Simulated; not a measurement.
# Direct or indirect: AgI (P6_3mc)

```xyz
4
Lattice="4.5900 0.0000 0.0000 -2.2950 3.9751 0.0000 0.0000 0.0000 7.5200" Properties=species:S:1:pos:R:3 pbc="T T T"
I     0.0000    2.6500    3.7600
I     2.2950    1.3250    0.0000
Ag    0.0000    2.6500    0.9776
Ag    2.2950    1.3250    4.7376
```

Method: PBE, independent particles, without spin-orbit coupling, line width 0.15 eV (Gaussian). The band structure gives a fundamental gap of 1.38 eV. The spectrum of vertical transitions near the edge:

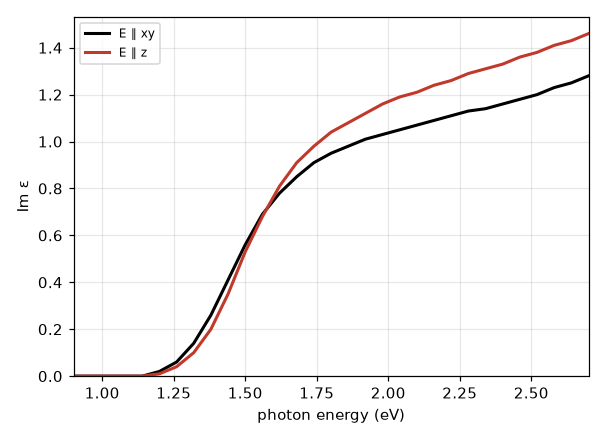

Problem. Is the gap direct or indirect, and about where do vertical transitions set in?

Solution. Direct: the band path has its least direct gap at the fundamental one, 1.38 eV, and the curves rise from there. Lines are broadened by 0.15 eV, which spreads the edge.

What the underlying runs cost (PBE, AgI, 4 atoms, k-mesh 6×6×3, cutoff 420 eV), all on 4 threads of Arm Neoverse V2, shared host:

| run | dense mesh | wall time |
| --- | --- | --- |
| SCF and bands | – | 4.9 s |
| SCF and optical response | 9×9×5 | 66 s |

[Logs are printed without paths, hosts, clocks, repeated set-up lines and the standing remarks that a program may print on its own settings, such as how far it seeks lower states.]
